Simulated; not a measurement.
Single-point calculation, with input and output: Ir

Ir (P6₃/mmc, 2 atoms in the cell), computed with DFT PBE, scalar-relativistic, plane waves, PAW, PAW set soft_1, no spin polarisation.

The structure derives from a Materials Project entry. Figures and captions count atoms from 1; the log counts them from 0 in places.

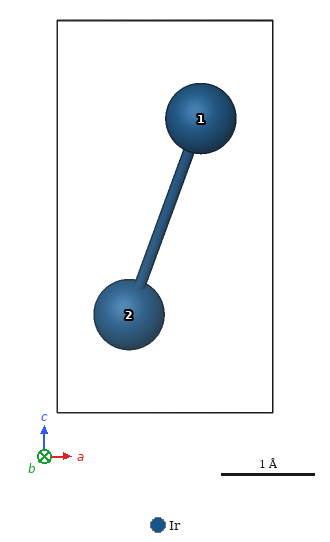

Fig. 1: The input geometry (ball-and-stick view of the cell of the calculation, along the b axis; atoms are numbered from 1 in the order of the input). Near neighbours in the crystal (not all of them lie inside the picture): Ir has 12 Ir at 2.62 to 2.68 Å.

## Key numbers

| quantity | value |
| --- | --- |
| outcome | converged |
| space group (tolerance 0.01 Å) | P6₃/mmc (194) |
| electrons treated | 34 |
| free energy | −23873.1657 eV |
| Fermi energy | 28.331 eV |
| gap on the k-point mesh | none (metallic) |
| pressure | 44.35 GPa |
| largest force (length of the vector) | under 0.001 eV/Å |
| hardware | 1 thread of Arm Neoverse N1, 98 GiB of memory available, shared host |
| wall time | 13 s |
| peak memory | 0.36 GiB |

## Notes

Spin–orbit coupling is left out, which matters for Ir. The cell is under a pressure of 44 GPa at this level, so it is not at its equilibrium volume.

## Input
```yaml
crystal:
  lattice:
    - [2.6837, 0.0, 0.0]
    - [-1.34185, 2.3241523762, 0.0]
    - [0.0, 0.0, 4.2303]
  atoms:
    - { symbol: Ir, position: [0.6666666667, 0.3333333333, 0.75] }
    - { symbol: Ir, position: [0.3333333333, 0.6666666667, 0.25] }
basis:
  ecutwfc: 420
kpoints:
  mp_grid: { grid: [18, 18, 10] }
hamiltonian:
  xc: pbe
  pseudopotentials: { kind: paw, paw: { folder: soft_1 } }
scf:
  occupations: { method: gaussian, width: 0.15 }
output:
  forces: true
  stress: true
  eigenvalues: true
  write_density: true
  write_potential: true
  elf: true
  volumetric_format: npy
```

Launched with:
```bash
dft run input.yaml --threads 1 --pin off --max-ram 2048MiB --backend cpu --events-out ev --progress --plain --runs-dir out
```

## Output
```
Engine: dft, aarch64-unknown-linux-gnu
Pseudopotentials: kind: paw
Pseudopotential: Ir, paw, valence charge 17, recommended cutoff 420 eV (normal), [file]
Functional definition: PBE
  parameter kappa = 0.804
  parameter beta = 0.06672455060314922
  exchange = pbe_x(kappa = kappa, mu = beta*pi^2/3)
  correlation = pbe_c(beta = beta)
Crystal: 2 atoms, lattice volume = 26.386 Å³
Basis set: ecut = 420 eV, 537 PW (Γ), exchange–correlation on 36×36×60 points (8 copies of the dense FFT grid, shifted against one another)
Bands: 21, of which v1, the nominal top of the filled ones, is band 17 counted from 1 (16 counted from 0)
Symmetry: 24 space group operations
Space group: P63/mmc (ITA 194), of the structure as read, at distance tolerance 3.0e-5 Å
k-points: 222 of 3240
Non-local potential: Ir, projectors of the file, l = 0: 3, l = 1: 2, l = 2: 2, l = 3: 1
PAW form: soft (Blöchl's): semilocal exchange-correlation on the pseudo side does not see the compensation charge
PAW one-centre angular grid: Ir, 590 points (default); XC on 64 Gauss nodes
Initial density: superposition of atomic densities (chi_scale 0.1, normalization cell)
Initial wavefunctions: pseudopotential atomic-orbital guess
Functional: x = pbe(κ = 0.804, μ = 0.2195149727645171), c = pbe(β = 0.06672455060314922)
SCF iter   1: F=—  HF=-23873.304770 eV  |F-HF|=—  |Δ(HF+E_count)|=         —  Δρ=4.36e-2  dr2=4.14e-1  ethr=3.10e-3  ⟨swp⟩=4.7  Hψ=18664  notcnv=0
preconditioner: auto → none  [metal: Δε(μ)=0.023 eV  Ē_g=8.872 eV  σ=0.150 eV  W_gap=0.09  n_scr=8 (ndim 8)  ℏωp=30.7 eV  f_vac=0.000  D(μ)=1.97/eV (n_scr^D=22)  sad-step TF]
SCF iter   2: F=—  HF=-23873.208449 eV  |F-HF|=—  |Δ(HF+E_count)|=   9.63e-2  Δρ=2.56e-2  dr2=1.37e-1  ethr=1.22e-3  ⟨swp⟩=1.9  Hψ=7113  notcnv=0  defer=15
SCF iter   3: F=—  HF=-23873.165358 eV  |F-HF|=—  |Δ(HF+E_count)|=   4.31e-2  Δρ=1.59e-3  dr2=2.24e-4  ethr=4.04e-4  ⟨swp⟩=2.0  Hψ=7401  notcnv=0  defer=15
SCF iter   4: F=—  HF=-23873.165657 eV  |F-HF|=—  |Δ(HF+E_count)|=   2.98e-4  Δρ=1.79e-4  dr2=7.11e-6  ethr=6.59e-7  ⟨swp⟩=2.2  Hψ=7789  notcnv=0  defer=15
SCF iter   5: F=—  HF=-23873.165650 eV  |F-HF|=—  |Δ(HF+E_count)|=   6.26e-6  Δρ=2.99e-5  dr2=9.93e-8  ethr=2.09e-8  ⟨swp⟩=2.1  Hψ=6808  notcnv=0  defer=15
SCF iter   6: F=-23873.165650 eV  HF=-23873.165650 eV  |F-HF|=5.89e-10  |Δ(HF+E_count)|=   1.26e-8  Δρ=6.25e-6  dr2=3.73e-9  ethr=2.92e-10  ⟨swp⟩=5.7  Hψ=27881  notcnv=0
the search or the solves at the SCF's close seem to have found levels that the self-consistency loop had missed (the run counts 1). By its estimate they hold under 1e-12 electrons; where the run keeps them, the occupations were computed again with them
SCF 1 converged in 6 iterations: F = -23873.165650 eV  dr2 = 3.73e-9
  greatest PAW one-centre occupation: 1.000 electrons in one spin orbital (limit 2), on the Ir atom at site 1 (counted from 0), in its partial waves of l = 0
```

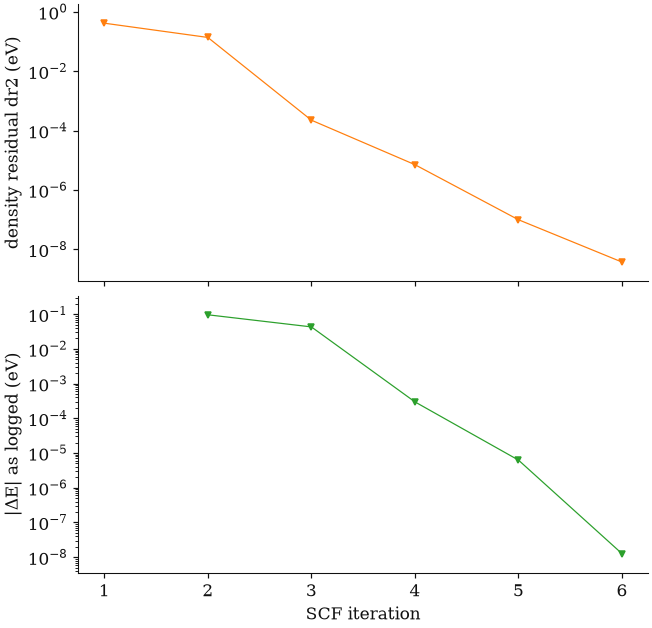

Fig. 2: Convergence of the self-consistent field: density residual dr2 and size of the energy change against the SCF iteration. The residual falls at every step.

```
SCF converged after 6 iterations
Free energy (F): -23873.165650 eV
Harris-Foulkes:  -23873.165650 eV  (|F-HF|=5.89e-10)
Internal energy: -23873.143203 eV  (E = F + TS)
E sigma→0 (E₀):  -23873.154427 eV
Entropy (-TS):   -0.022448 eV (-11.224 meV/atom)
Fermi energy:    28.331035 eV
--- Per-component energies (eV) ---
  E_band       = -96.840828
  E_kinetic    = 1088.213710
  E_local      = -2037.299776  (includes V_loc(G=0)·N_el)
  E_nonlocal   = 380.962069
  E_hartree    = 775.433228
  E_xc         = -463.671441
  E_vxc        = -517.711907  (∫ρ·V_xc dr)
  E_paw        = -18531.142240  (= ΣΔE_a)
  E_vpaw       = -561.872787  (= ΣTr[D̂ρ^β])
  E_aug_tail   = 0.000684  (compensation charges beyond the density's cutoff)
  E_ewald      = -5085.639435
  E_smearing   = -0.022448  (= −TS)
  E_closure    = 0.000000  (closes the sum)
  Σ components = -23873.165650   (vs F -23873.165650, Δ=0.00e0)
--- Forces (eV/Å), atoms counted from 1 ---
  atom   1  Ir    -0.00000000    -0.00000000     0.00000000
  atom   2  Ir     0.00000000     0.00000000     0.00000000
  max |Σ_I F_I| component: 1.85e-17 eV/Å
--- Stress (GPa, compression-positive) ---
       38.714189      -0.000000       0.000000
        0.000000      38.714189       0.000000
        0.000000       0.000000      55.616017
  P = ⅓ Tr σ = 44.3481 GPa (443.481 kbar)
--- Band table (eV; the first three rows and the last of 222) ---
  k-point 0: bands = ["-64.9813", "-64.8741", "-22.4124", "-21.5041", "-21.5041", "-21.3331", "-21.3331", "-21.3106", "16.2572", "19.3305", "23.9413", "23.9413", "24.1853", "24.7648", "24.7648", "25.3448", "25.3448", "27.5909", "28.5732", "28.5732", "36.4419"]
  k-point 1: bands = ["-64.9787", "-64.8767", "-22.3868", "-21.4999", "-21.4999", "-21.3391", "-21.3373", "-21.3373", "16.3864", "19.3529", "23.8551", "23.8551", "24.1147", "24.6821", "24.6821", "25.5414", "25.5414", "27.1240", "28.5881", "28.5881", "37.0700"]
  k-point 2: bands = ["-64.9711", "-64.8844", "-22.3122", "-21.4879", "-21.4879", "-21.4213", "-21.3495", "-21.3495", "16.7623", "19.3989", "23.7058", "23.7058", "23.9236", "24.4680", "24.4680", "26.0117", "26.0117", "26.0482", "28.5897", "28.5897", "38.6406"]
  k-point 221: bands = ["-64.8693", "-64.8693", "-22.1669", "-22.1669", "-21.9001", "-21.9001", "-21.4942", "-21.4942", "21.2121", "21.2121", "22.1623", "22.1623", "23.6924", "23.6924", "25.6218", "25.6218", "28.5322", "28.5322", "35.8040", "35.8040", "36.8444"]
```

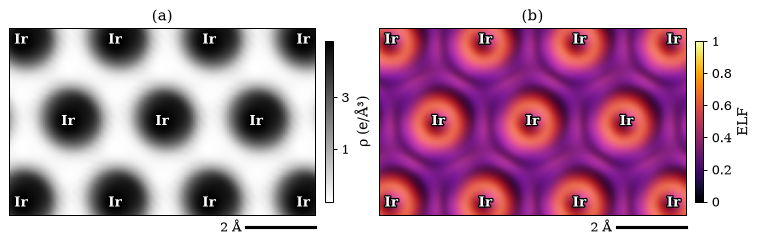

Fig. 3: (a) valence charge density (pseudo); (b) electron localisation function on the (001) plane of the conventional cell. The section cuts through Ir sites. Ir–Ir (2.72 Å): ρ at the midpoint is about 0.45 e/Å³; the ELF is about 0.35 at the midpoint (nearly free electrons, as in a simple metal). Away from the nuclei the density in this plane falls to 0.33 e/Å³ at its lowest. The strong features right at Ir lie inside the PAW spheres (semicore, d or f shells) and say nothing about bonding. In a PAW calculation such maps are meaningful between the atoms, not at the nuclei.

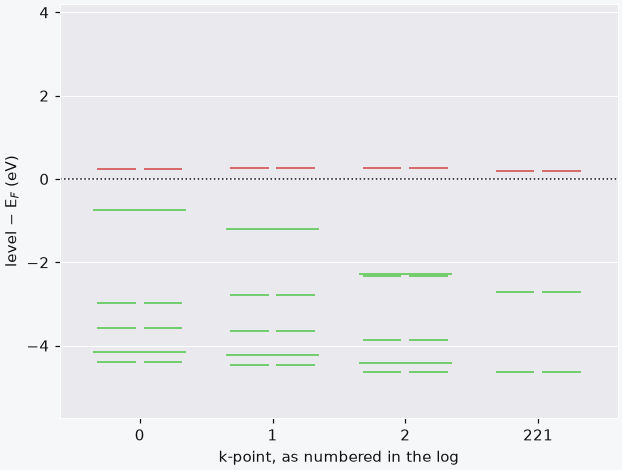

Fig. 4: Kohn–Sham levels near the Fermi level (dotted) at the few k-points that the log prints; levels within 0.02 eV of each other stand side by side. The system is metallic on the full mesh.
